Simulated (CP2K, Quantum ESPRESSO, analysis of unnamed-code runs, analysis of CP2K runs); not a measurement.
**Where Al_N puts its levels in AlN (F-43m) (CP2K)**

Question: at which Fermi levels does Al_N in AlN (F-43m) change its charge? Model: a cell of 64 host atoms with 1 N taken out and 1 Al put in.

Calculated with CP2K 2026.2; CP2K Gaussian and plane waves DFT, PBEsol, SR-DZVP basis, GTH potentials; charged supercells in a uniform background, point-charge correction with alignment at far sites; the defect is named by its starting site, which the atom put in leaves on relaxing, at some charges or all; energies and band edges count from a defect-free reference that was run again at each level.

The structure was built from a prototype and need not be the compound's stable phase.

### 1. Set-up

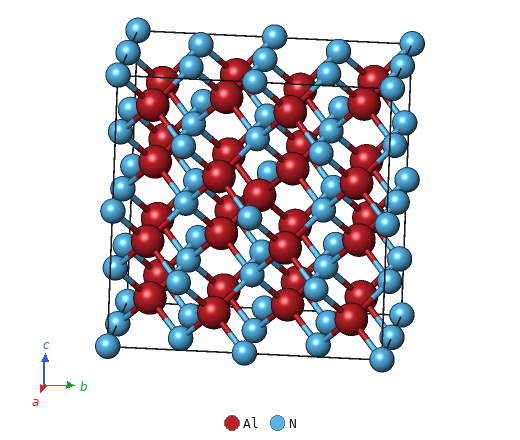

The cell as given, slightly off an axis (aluminium red, nitrogen blue). Bonds to atoms that aren't drawn are left out. Some periodic images of atoms are drawn too.

The cell holds 64 atoms: 33 Al and 31 N. Cell: a = 8.760 Å, b = 8.760 Å, c = 8.760 Å, α = 90.0°, β = 90.0°, γ = 90.0°. It derives from AlN (space group F-43m). Nearest the centre at fractional (0.375, 0.375, 0.375): Al8 at 0.00 Å, Al57 at 1.90 Å, Al19 at 1.90 Å, Al34 at 1.90 Å, Al12 at 1.90 Å, N38 at 3.11 Å, N6 at 3.11 Å, N5 at 3.11 Å.

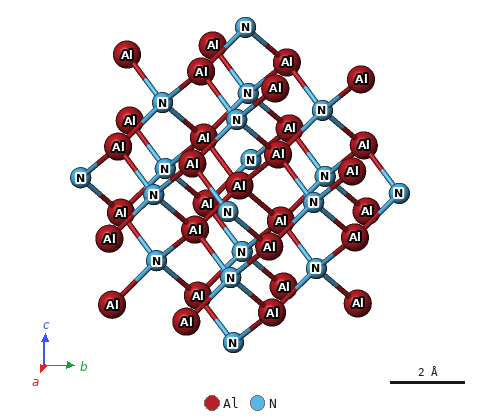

The atoms within 5 Å of the centre.

Known beforehand: the electronic dielectric constant, 4.61, and the static one, 8.37, from a response run on this crystal (DFPT, PBEsol, Quantum ESPRESSO) at that run's own cell.

The cell's shortest repeat is 8.8 Å.

The lattice is that of the generated start and is not relaxed at this level, so the cell is under some stress. The defect cells started from host positions that belonged to a slightly different cell and were relaxed from there (far atoms can keep part of that offset, which is not corrected); the defect-free reference was therefore run again, with its atoms relaxed in this cell from the symmetric sites after random displacements of about 0.02 Å, and all energies, band edges, site potentials and the largest displacements by state count from it. The distances above are those of the first positions.

### 2. Band edges

Levels are counted from the valence top, which comes from the defect-free supercell, zone centre alone; the energy of the host comes from the defect-free supercell at the defects' own k-points, so that the host's part of the sampling error cancels.

The reference run again (same program, basis, grids and k-point as the defect cells; input and log not shown here) gives a total energy of -10526.648 eV, 0.130 eV below the mismatched cell, a highest filled level at 5.712 eV and a lowest empty one at 8.847 eV on its own zero.

The gap at this level is 3.14 eV.

Test of the sampling: at the zone centre alone the host's energy lies 16 meV an atom above its value on a dense mesh of the primitive cell, both taken in plane waves, close enough for the relaxations, while formation energies at this sampling may be off by a tenth of an eV or more.

### 3. Relaxing each charge state

Each state starts from the atoms near the defect displaced at random, so that no symmetry of the ideal site is imposed. An odd electron count needs spin polarisation, and the total moment is held fixed to keep the state apart from its neighbours in spin. Charge +2 is shown in full.

defect.inp reads:

```
&GLOBAL
  PROJECT defect
  RUN_TYPE GEO_OPT
  PRINT_LEVEL LOW
&END GLOBAL
&FORCE_EVAL
  METHOD QS
  &DFT
    BASIS_SET_FILE_NAME BASIS_MOLOPT
    POTENTIAL_FILE_NAME GTH_POTENTIALS
    CHARGE 2
    &MGRID
      CUTOFF 500
      REL_CUTOFF 45
      NGRIDS 5
    &END MGRID
    &QS
      METHOD GPW
      EPS_DEFAULT 1.0E-10
      EXTRAPOLATION USE_PREV_P
    &END QS
    &SCF
      SCF_GUESS ATOMIC
      EPS_SCF 1.0E-5
      MAX_SCF 150
      ADDED_MOS 16
      CHOLESKY OFF
      EPS_EIGVAL 1.0E-7
      &DIAGONALIZATION ON
        ALGORITHM STANDARD
      &END DIAGONALIZATION
      &MIXING ON
        METHOD BROYDEN_MIXING
        ALPHA 0.4
        BETA 1.5
        NBUFFER 8
      &END MIXING
      &SMEAR ON
        METHOD FERMI_DIRAC
        ELECTRONIC_TEMPERATURE [K] 116.045
      &END SMEAR
    &END SCF
    &XC
      &XC_FUNCTIONAL
        &GGA_X_PBE_SOL
        &END GGA_X_PBE_SOL
        &GGA_C_PBE_SOL
        &END GGA_C_PBE_SOL
      &END XC_FUNCTIONAL
    &END XC
    &PRINT
      &KPOINTS ON
      &END KPOINTS
      &MULLIKEN ON
        &EACH
          QS_SCF 0
          GEO_OPT 0
          CELL_OPT 0
          MD 0
        &END EACH
        ADD_LAST NUMERIC
      &END MULLIKEN
      &MO ON
        ENERGIES T
        OCCUPATION_NUMBERS T
        &EACH
          QS_SCF 0
          GEO_OPT 0
          CELL_OPT 0
          MD 0
        &END EACH
        ADD_LAST NUMERIC
      &END MO
      &E_DENSITY_CUBE ON
        STRIDE 2 2 2
        &EACH
          QS_SCF 0
          GEO_OPT 0
          CELL_OPT 0
          MD 0
        &END EACH
        ADD_LAST NUMERIC
      &END E_DENSITY_CUBE
      &V_HARTREE_CUBE ON
        STRIDE 2 2 2
        &EACH
          QS_SCF 0
          GEO_OPT 0
          CELL_OPT 0
          MD 0
        &END EACH
        ADD_LAST NUMERIC
      &END V_HARTREE_CUBE
    &END PRINT
  &END DFT
  &SUBSYS
    &CELL
      A 8.7600000000 0.0000000000 0.0000000000
      B 0.0000000000 8.7600000000 0.0000000000
      C 0.0000000000 0.0000000000 8.7600000000
      PERIODIC XYZ
    &END CELL
    &COORD
      Al  -0.0123153281 -0.0122445625 -0.0125035000
      Al  -0.0430591650 2.1453063169 2.1890894894
      Al  2.1885483512 -0.0626506718 2.1830538583
      Al  2.2200995482 2.2144079435 0.0050761360
      N   1.0844654851 1.0365741761 3.2766866537
      N   1.0592202174 3.2415419474 1.0790394981
      N   3.2815814185 1.1140311329 1.1272338233
      Al  3.2855540835 3.3217903026 3.2508576806
      Al  -0.0125063281 -0.0123435625 4.3815105000
      Al  -0.0127853281 2.1847054375 6.5791465000
      Al  2.1845906719 -0.0130225625 6.5786785000
      Al  2.2059758188 2.2291596401 4.3760855504
      N   1.0861776719 1.0863324375 7.6776725000
      N   1.1100305022 3.2923710804 5.4374901281
      N   3.3137405728 1.1209473903 5.4992519892
      N   3.2593028468 3.2698906143 7.6360337976
      Al  -0.0122123281 4.3813414375 -0.0132485000
      Al  -0.0130783281 6.5792684375 2.1845415000
      Al  2.1957934243 4.4250099281 2.2062777629
      Al  2.1844736719 6.5789924375 -0.0131015000
      N   1.1314250538 5.4807906375 3.3034699375
      N   1.0861436719 7.6776334375 1.0858715000
      N   3.2361231378 5.4641499511 1.0892237326
      N   3.2654878302 7.6590735825 3.2402316050
      Al  -0.0078796129 4.3832577648 4.4315159201
      Al  -0.0123853281 6.5788884375 6.5790435000
      Al  2.1534279066 4.3431126769 6.5865091793
      Al  2.1588420574 6.5362361299 4.3792708655
      N   1.0864186719 5.4803764375 7.6776085000
      N   1.0858686719 7.6777734375 5.4803065000
      N   3.2685152876 5.4986260145 5.4366426203
      N   3.2834746719 7.6777274375 7.6778615000
      Al  4.3819116719 -0.0128575625 -0.0126755000
      Al  4.3367455187 2.1762649736 2.1630431456
      Al  6.5785196719 -0.0124405625 2.1845195000
      Al  6.5789826719 2.1850284375 -0.0125595000
      N   5.5194122847 1.0583839123 3.2973018383
      N   5.5215861547 3.2982060466 1.1097108207
      N   7.6777546719 1.0862394375 1.0861255000
      N   7.6400367882 3.2617569526 3.3085847946
      Al  4.3579166362 0.0264743384 4.3617658242
      Al  4.3343809869 2.1787479420 6.5651864239
      Al  6.5791316719 -0.0130265625 6.5787045000
      Al  6.6235790154 2.1853835508 4.3603350440
      N   5.4809646719 1.0858324375 7.6779755000
      N   5.4665281081 3.2766604855 5.4330726499
      N   7.6779036719 1.0860354375 5.4808035000
      N   7.6778296719 3.2836024375 7.6776135000
      Al  4.3777628047 4.3621205579 0.0331775413
      Al  4.3913329329 6.5697058621 2.1364171521
      Al  6.5390265211 4.3521398734 2.1903595994
      Al  6.5787566719 6.5784664375 -0.0123865000
      N   5.4629570633 5.4810758128 3.2367073084
      N   5.4804036719 7.6776634375 1.0863625000
      N   7.6780306719 5.4802794375 1.0858085000
      N   7.6771616719 7.6782604375 3.2835565000
      Al  4.3536022672 4.4207656815 4.3947046916
      Al  4.3816096719 6.5787164375 6.5792175000
      Al  6.5791576719 4.3817964375 6.5788595000
      Al  6.5786416719 6.5794574375 4.3820865000
      N   5.4806356719 5.4805164375 7.6777745000
      N   5.4801556719 7.6778764375 5.4807855000
      N   7.6775666719 5.4810924375 5.4806125000
      N   7.6778066719 7.6777634375 7.6780905000
    &END COORD
    &KIND Al
      BASIS_SET DZVP-MOLOPT-SR-GTH-q3
      POTENTIAL GTH-PBE-q3
    &END KIND
    &KIND N
      BASIS_SET DZVP-MOLOPT-SR-GTH-q5
      POTENTIAL GTH-PBE-q5
    &END KIND
    &PRINT
      &ATOMIC_COORDINATES ON
      &END ATOMIC_COORDINATES
      &CELL ON
      &END CELL
    &END PRINT
  &END SUBSYS
  &PRINT
    &FORCES ON
    &END FORCES
  &END PRINT
&END FORCE_EVAL
&MOTION
  &GEO_OPT
    OPTIMIZER BFGS
    MAX_ITER 80
    MAX_FORCE [eV*angstrom^-1] 0.04
    RMS_FORCE [eV*angstrom^-1] 0.04
    MAX_DR 5.0E-2
    RMS_DR 3.0E-2
  &END GEO_OPT
  &PRINT
    &TRAJECTORY ON
    &END TRAJECTORY
    &CELL ON
    &END CELL
    &FORCES ON
    &END FORCES
    &RESTART OFF
    &END RESTART
    &RESTART_HISTORY OFF
    &END RESTART_HISTORY
  &END PRINT
&END MOTION
```

Started as:

```bash
OMP_NUM_THREADS=1 cp2k.psmp -i defect.inp -o defect.out
```

Numbers of over 12 decimals in the logs are rounded to 6 here.

The program printed:

```text
CP2K| version string:                                       CP2K version 2026.2
 CP2K| Input file name                                                defect.inp

[...]
GLOBAL| Basis set file name                                        BASIS_MOLOPT
 GLOBAL| Potential file name                                      GTH_POTENTIALS
[...]
GLOBAL| Project name                                                     defect
 GLOBAL| Run type                                                        GEO_OPT
[...]
GLOBAL| Total number of message passing processes                             1
 GLOBAL| Number of threads for this process                                    1
[...]
CELL| Volume [angstrom^3]:                                           672.221376
 CELL| Vector a [angstrom]:       8.760     0.000     0.000   |a| =     8.760000
 CELL| Vector b [angstrom]:       0.000     8.760     0.000   |b| =     8.760000
 CELL| Vector c [angstrom]:       0.000     0.000     8.760   |c| =     8.760000
 CELL| Angle (b,c), alpha [degree]:                                    90.000000
 CELL| Angle (a,c), beta  [degree]:                                    90.000000
 CELL| Angle (a,b), gamma [degree]:                                    90.000000
 CELL| Numerically orthorhombic:                                             YES
 CELL| Periodicity                                                           XYZ

[...]
TOTAL NUMBERS AND MAXIMUM NUMBERS

  Total number of            - Atomic kinds:                                   2
                             - Atoms:                                         64
[...]
Exchange-correlation energy:                               -106.825141
  Electronic entropic energy:                                  -1.352e-11
  Fermi energy:                                                 0.303971

  Total energy:                                              -379.187880
  Total energy (extrapolated to T->0):                       -379.187880

 MO| EIGENVALUES AND OCCUPATION NUMBERS
 MO|
 MO|  Index      Eigenvalue [a.u.]        Eigenvalue [eV]             Occupation
 [... lower levels ...]
 MO|    117               0.195305               5.314525               2.000000
 MO|    118               0.195580               5.322015               2.000000
 MO|    119               0.197214               5.366462               2.000000
[...]
MO|    141               0.443545              12.069485               0.000000
 MO|    142               0.445243              12.115680               0.000000
 MO| Sum:                                                             252.000000
 MO| E(Fermi):            0.303971 a.u.          8.271466 eV

 The electron density is written in Cube    file format to the file:

 defect-ELECTRON_DENSITY-1_10.cube

 !-----------------------------------------------------------------------------!
                     Mulliken Population Analysis

 #  Atom  Element  Kind  Atomic population                           Net charge
       1     Al       1          2.257250                              0.742750
       2     Al       1          2.224280                              0.775720
       3     Al       1          2.205636                              0.794364
[...]
63     N        2          5.682454                             -0.682454
      64     N        2          5.675375                             -0.675375
 # Total charge                            252.000000                  2.000000

 !-----------------------------------------------------------------------------!

 ENERGY| Total FORCE_EVAL ( QS ) energy [hartree]           -379.187880
```

It took 27 min on 1 thread of Arm Neoverse V2, shared host; peak memory 1.4 GiB.

The trajectory file begins after the first move, so step 0 below is not the start; the moves count from the displaced start. The last entry is the final structure solved once more.

Step by step:

```tsv
step	energy less that of the first step (eV)
0	0.0000
1	-1.4062
2	-1.7353
3	-1.7841
4	-1.8124
5	-1.8836
6	-1.9156
7	-1.9437
8	-1.9465
9	-1.9478
10	-1.9478
```

The atoms that moved most (Å):

```tsv
atom	dx	dy	dz	length
Al34	0.265	-0.425	-0.187	0.535
Al12	-0.222	-0.426	0.211	0.524
Al19	-0.211	0.366	-0.207	0.471
Al57	0.203	0.334	0.171	0.427
N7	-0.025	-0.131	-0.133	0.189
N21	-0.130	0.105	0.014	0.168
N23	0.073	0.117	-0.080	0.160
N31	-0.016	0.073	0.118	0.140
```

Neighbours of Al8 at the end:

```tsv
atom	distance (Å)
Al34	2.344
Al19	2.358
Al12	2.385
Al57	2.386
N38	2.966
N6	2.980
N46	3.076
N14	3.098
```

Energies on the run's own zero. States near gap, by row:

```tsv
spin	k	band	energy (eV)	filled by count
both	0	122	5.393	1
both	0	123	5.705	1
both	0	124	5.708	1
both	0	125	5.709	1
both	0	126	8.055	1
both	0	127	8.488	0
both	0	128	8.571	0
both	0	129	8.587	0
both	0	130	9.072	0
```

The states that were run, at the zone centre alone, on 1 thread of Arm Neoverse V2, shared host:

```tsv
charge	moment (μB)	outcome	structures computed	largest displacement of a host atom from its site (Å)	lowest empty less highest filled level (eV)	time
+1	1	not converged	-	-	-	44 min
−1	1	not converged	-	-	-	61 min
+2	0	converged	11	0.54	0.43	27 min
−2	0	converged	41	0.36	0.94	83 min
0	0	converged	40	0.46	0.15	88 min
```

Against the host's sites the lattice moves most at charge +2 (0.54 Å); the smallest move among the states is 0.36 Å.

At charge −2 and 0 the atom put in ends up to 1.63 Å from where it was put, so the defect's name tells the start alone.

### 4. Corrections and levels

A charged cell interacts with its images and the background. The point-charge term, screened by the static dielectric constant, takes that out, and the potential far from the defect is aligned with the host's. Chemical potentials: Al (fcc) and N (N2 molecule), run alike.

By state, in eV; the first energy still holds the atoms taken out or put in:

```tsv
charge	moment (μB)	energy over the host, electrons at the valence top	point-charge term	potential shift at far sites	its spread	correction
−2	0	230.125	1.114	0.298	0.142	0.518
0	0	224.079	0.000	-	-	0.000
+2	0	219.844	1.114	-0.174	0.133	0.767
```

Potentials at atomic sites for charge −2, some of the atoms; distances and the model charge refer to the site on which the defect was built:

```tsv
atom	distance from that site (Å)	potential less the host's (eV)	point-charge model (eV)
Al12	2.141	-0.272	0.539
N14	3.095	-0.192	0.095
N23	3.169	-0.880	0.073
Al4	3.605	0.216	-0.014
Al25	3.716	0.088	-0.033
N40	4.360	-0.085	-0.038
Al59	4.789	0.076	-0.191
Al18	4.898	0.082	-0.199
N54	5.330	-0.192	-0.211
N55	5.410	-0.195	-0.216
N56	6.124	-0.005	-0.229
```

Over the charge states the far sites scatter by a standard deviation of up to 0.14 eV about the model, a measure of how poorly the alignment is known.

Limit set by the element alone; other compounds of these elements are not counted. Chemical potentials from the elements' reference states: Al 0.00 eV, N -2.95 eV. Formation energy by charge state (Al-rich; gap 3.14 eV):

```tsv
charge	at valence top (eV)	at conduction bottom (eV)	correction included (eV)
+2	4.27	10.54	0.77
0	7.74	7.74	0.00
−2	14.31	8.03	0.52
```

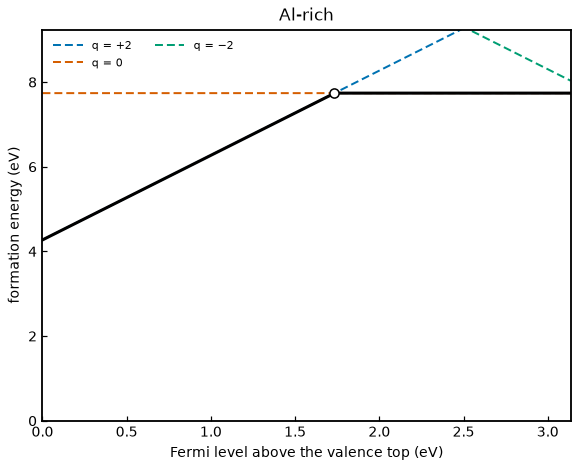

Formation energy against Fermi level; the thick line follows the lowest charge state and circles mark the transition levels.

Limit set by the element alone; other compounds of these elements are not counted. Chemical potentials from the elements' reference states: N 0.00 eV, Al -2.95 eV. Formation energy by charge state (N-rich; gap 3.14 eV):

```tsv
charge	at valence top (eV)	at conduction bottom (eV)	correction included (eV)
+2	10.18	16.45	0.77
0	13.65	13.65	0.00
−2	20.21	13.94	0.52
```

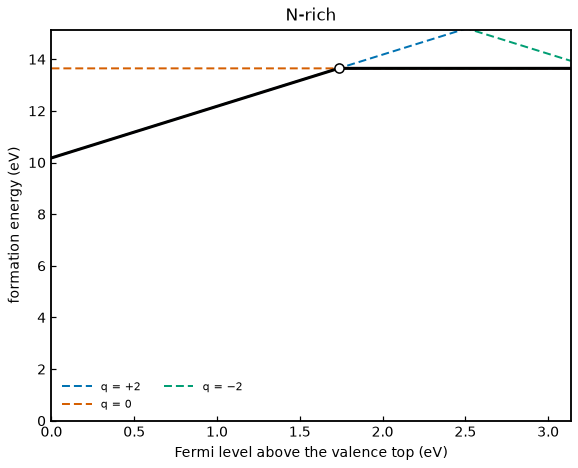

Formation energy against Fermi level; the thick line follows the lowest charge state and circles mark the transition levels.

So at this level: (+2/0) at 1.73 eV (2.12 without the correction) and (0/−2) at 3.28 eV (3.02 without the correction), in a gap of 3.14 eV. (0/−2) lies outside the gap, so the charge beyond is not the lowest at any Fermi level in the gap, within the error of the correction. Charge −1 and +1 was not obtained, so a level that spans it is only the mean of those that it hides. At the zone centre alone a defect band is sampled at one point, which in cells of this size can move these levels by tenths of an eV or more.

Charge transition levels, in eV, zero at the valence-band top of the host:

```tsv
	conduction bottom	valence top
Al_N	3.14	0.00
```

```tsv
	level	energy (eV)
Al_N	(+2/0)	1.73
Al_N	(0/−2)	3.28
```

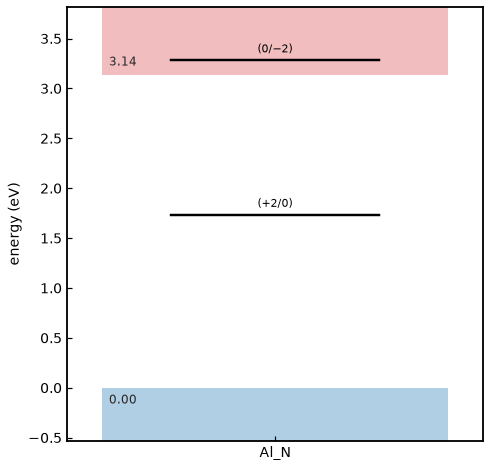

Charge transition levels. Shaded: valence and conduction bands.

### 5. Summary of results

```yaml
gap_of_the_host_cp2k_pbesol: 3.14 eV
level_plus_2_over_0_cp2k_pbesol_sr_dzvp_gamma: 1.73 eV above the valence top
level_0_minus_2_cp2k_pbesol_sr_dzvp_gamma: 3.28 eV above the valence top, near a band edge before or after the correction
```

What this shows: At the level trusted most (CP2K, PBEsol, SR-DZVP, Γ) the charge changes at 1.73 eV (+2/0) above the valence top, in a gap of 3.14 eV. Charge −1 and +1 was not obtained at that level, so a level that spans it is only the mean of the two that it hides, and no sign that this charge is unstable. Of the charges placed (−2, 0 and +2), the lowest changes at 1.73 eV (+2/0) above the valence top, in a gap of 3.14 eV. (0/−2) reaches a band edge before or after the correction; the carrier may then sit in a band, where the point-charge correction doesn't apply and the value depends on how these k-points fill the band, which is not corrected here. Runs with CP2K Gaussian and plane waves DFT, HSE06, UZH-DZVP basis, GTH potentials, ADMM dz (one or more hit the time limit) were made too; they are left aside, since no levels on a mended reference were formed for them. Not obtained: charge +1 with moment 1 μB (not converged) and charge −1 with moment 1 μB (not converged). Only the charges −2, 0 and +2 were placed; others may be stable too. Limits: sampling at the zone centre alone can move energies of charged and open-shell states by tenths of an eV or more in cells of this size; the images are only 8.8 Å apart; PBEsol makes the gap too small and tends to spread out bound carriers; where a gas molecule sets a chemical potential or the host's formation energy, its binding is uncorrected.

[Logs are printed without paths, hosts, clocks, repeated set-up lines and the standing remarks that a program may print on its own settings, such as how far it seeks lower states.]

[Hosts, paths, dates, database ids (printed as entryN), source tags and the programs' standing remarks are cut or masked in the printed files.]

[For some hosts the program warned that the k-mesh of the response run may be too coarse for force constants and the static dielectric constant; such warnings are not shown here.]

[Charge tables in the logs are Mulliken or Hirshfeld populations, whose sizes and signs can differ; where basis functions stand at a vacancy, SIESTA counts their charge against the missing atom's valence.]

[In relaxation paths of CP2K, step 0 can be the structure after the first move, since the trajectory file begins there, and the last row can be the final structure solved once more.]

[This study's Quantum ESPRESSO runs used version 7.5.]
